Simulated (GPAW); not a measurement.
Consider KClO3 (R3m).

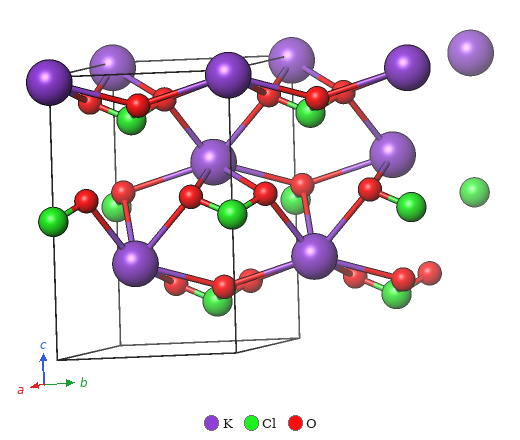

The structure (potassium purple, chlorine green, oxygen red). Bonds to atoms that aren't drawn are left out. 1×2×1 conventional cells are drawn. Some periodic images of atoms are drawn too.

```cif
data_structure
_symmetry_space_group_name_H-M 'P 1'
_symmetry_Int_Tables_number 1
_cell_length_a 4.5296
_cell_length_b 4.5296
_cell_length_c 4.5296
_cell_angle_alpha 80.015
_cell_angle_beta 80.015
_cell_angle_gamma 80.015
_cell_volume 89.15
loop_
_atom_site_label
_atom_site_type_symbol
_atom_site_fract_x
_atom_site_fract_y
_atom_site_fract_z
_atom_site_occupancy
K1 K 0.98146 0.98146 0.98146 1
Cl2 Cl 0.48914 0.48914 0.48914 1
O3 O 0.41275 0.41275 0.82886 1
O4 O 0.41275 0.82886 0.41275 1
O5 O 0.82886 0.41275 0.41275 1
```

Absorber: atom 2, with 3 O at 1.51 Å (pyramidal, site symmetry 3m). Method: GPAW, LDA, full core hole (charged cell), 10-atom cell with 5.8 Å between holes, 5×5×5 k points, dipole transitions, Gaussian full width 0.9 eV up to 4 eV, rising linearly to 3.5 eV at 25 eV.

Predict the near-edge structure at the Cl K edge.

Main maxima up to 24 eV above the zero (height): 0.2 eV (11.63) and 12.2 eV (1.58). A K edge sees empty p states on the absorber. The total-energy difference plus the lowest empty eigenvalue puts the zero at 2832.88 eV. One term is added: -17.80 eV, since the hole is spin-paired here and a spin-polarised one costs that much less in the free atom (computed apart). The photon energy is then 2815.08 eV. The functional and the charged cell's background leave an error in such absolute values: in the free atom LDA prices this hole 9.7 eV below PBE (computed apart), and PBE is itself good to a few eV.

The Cl K spectrum (energy from the lowest empty level; intensity scaled to a mean of 1 over the first 20 eV; polarised curves are means over the symmetry-equivalent atoms):

| E (eV) | isotropic | ε ⊥ c | ε ∥ c |
| --- | --- | --- | --- |
| -2.0 | 0.00 | 0.00 | 0.00 |
| -0.5 | 3.07 | 4.52 | 0.18 |
| 1.0 | 3.53 | 1.47 | 7.65 |
| 2.5 | 0.00 | 0.00 | 0.01 |
| 4.0 | 0.29 | 0.30 | 0.26 |
| 5.5 | 0.17 | 0.18 | 0.15 |
| 7.0 | 0.48 | 0.57 | 0.32 |
| 8.5 | 0.30 | 0.37 | 0.16 |
| 10.0 | 0.52 | 0.63 | 0.30 |
| 11.5 | 1.36 | 1.62 | 0.84 |
| 13.0 | 1.38 | 1.43 | 1.30 |
| 14.5 | 0.84 | 0.93 | 0.66 |
| 16.0 | 0.59 | 0.69 | 0.39 |
| 17.5 | 0.64 | 0.79 | 0.34 |
| 19.0 | 0.62 | 0.72 | 0.42 |
| 20.5 | 0.45 | 0.41 | 0.52 |
| 22.0 | 0.36 | 0.28 | 0.53 |
| 23.5 | 0.36 | 0.26 | 0.56 |
| 25.0 | 0.38 | 0.28 | 0.59 |
| 26.5 | 0.42 | 0.32 | 0.63 |
| 28.0 | 0.45 | 0.36 | 0.63 |
| 29.5 | 0.45 | 0.38 | 0.61 |
| 31.0 | 0.46 | 0.36 | 0.65 |

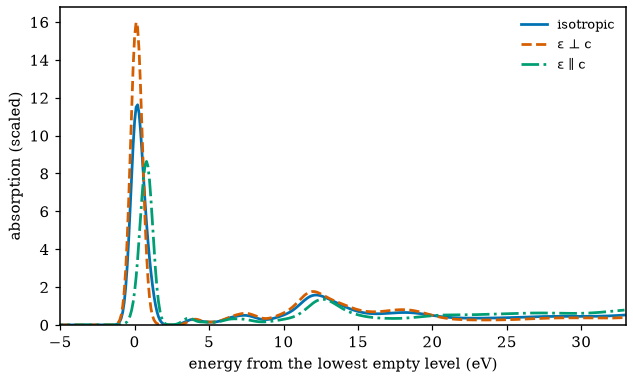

The Cl K edge.

The holes are only 5.8 Å apart, so the shape is probably not converged with cell size; no larger cell was run here. The mesh is coarse (0.26 Å⁻¹ between points), so small maxima may be mesh ripples. Lifetime broadening is put in by hand, and intensities beyond about 20 eV depend on it and on the partial waves; weight that the partial waves miss at high energy is lost. The structure is a computed Materials Project entry and may be a hypothetical form.

Measured cost of this study's runs, whether or not they are used above (GPAW, LDA, KClO3, cutoff 500 eV), all on 2 MPI ranks of Arm Neoverse N1, shared host:

| run | atoms | k-mesh | spectrum's k-mesh | empty bands | core hole | runs | wall time |
| --- | --- | --- | --- | --- | --- | --- | --- |
| SCF | 5 | 6×6×6 | – | – | – | 1 | 47 s |
| SCF | 10 | 4×4×4 | – | – | – | 4 | 1.8 to 2.6 min each |
| core-level spectrum | 10 | 4×4×4 | 5×5×5 | 109 | FCH | 1 | 13 min |
| core-level spectrum | 10 | 4×4×4 | 5×5×5 | 99 | FCH | 1 | 14 min |
| core-level spectrum | 10 | 4×4×4 | 5×5×5 | 103 | FCH | 1 | 11 min |
| core-level spectrum | 10 | 4×4×4 | 5×5×5 | 112 | FCH | 1 | 16 min |

[Banner, clock and machine lines of the logs are left out without a mark of their own.]

[Logs are printed without paths, hosts, clocks, repeated set-up lines and the standing remarks that a program may print on its own settings, such as how far it seeks lower states.]

[Hosts, paths, dates, database ids (printed as entryN), source tags and the programs' standing remarks are cut or masked in the printed files.]

[Lists of maxima count a maximum above −3 eV only where it reaches 4 % of the highest in the window and stands out from its surroundings by 2 % of it (1.5 % where it reaches 55 %); shoulders and weaker maxima are passed over, and of the rest the first, up to two pre-edge ones and the few strongest are named.]
